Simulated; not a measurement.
**What do other settings change for liquid ZrO2 at 3073 K (114 atoms)?**

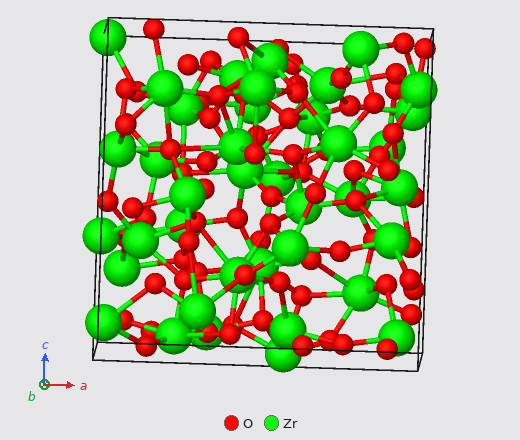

The cell (oxygen red, zirconium green). Bonds to atoms that aren't drawn are left out. Some periodic images of atoms are drawn too.

Density of this cell: 4.70 g/cm³. The cell holds 114 atoms: 76 O and 38 Zr. Its edges and angles: a = 11.827 Å, b = 11.827 Å, c = 11.827 Å, α = 90.0°, β = 90.0°, γ = 90.0°. 114 atoms (76 O, 38 Zr) placed at random at 4.46 g/cm³, melted at 4500 K for 20 ps at fixed volume with the Morse and Coulomb pair potential with partial charges (Pedone, Malavasi, Menziani, Cormack and Segre, J. Phys. Chem. B 110, 11780 (2006)). Snapshot at the end of a hold of 20 ps at 3073 K and zero pressure.

Geometry: as built.

Reference run: Kohn-Sham DFT, PBE, PAW (set soft_2), plane waves, cutoff 420 eV, Γ point, fermi-dirac smearing of 0.05 eV.

* r.m.s. force component: 1.424 eV/Å
* pressure: -9.597 GPa
* gap (highest filled to lowest empty level): 1.492 eV
* SCF cycles: 13
* time: 12 s on 8 threads of Intel Xeon 6975P-C (Granite Rapids), shared host

Variants, in no order:
A. functional LDA
B. own harder PAW set (930 eV)
C. dispersion D4
D. functional PBEsol
E. k-mesh 2×2×2

**Question.** Rank the variants by how far their forces lie from the reference's, least first.

B, E, C, D, A.

```tsv
variant	Δ force, r.m.s. (meV/Å)	share of r.m.s. force (%)
B. own harder PAW set (930 eV)	2.21	0.156
E. k-mesh 2×2×2	8.65	0.608
C. dispersion D4	18.2	1.28
D. functional PBEsol	85.0	5.97
A. functional LDA	154	10.8
```

[Logs are printed without paths, hosts, clocks, repeated set-up lines and the standing remarks that a program may print on its own settings, such as how far it seeks lower states.]

[Hosts, paths, dates, database ids (printed as entryN), source tags and the programs' standing remarks are cut or masked in the printed files.]
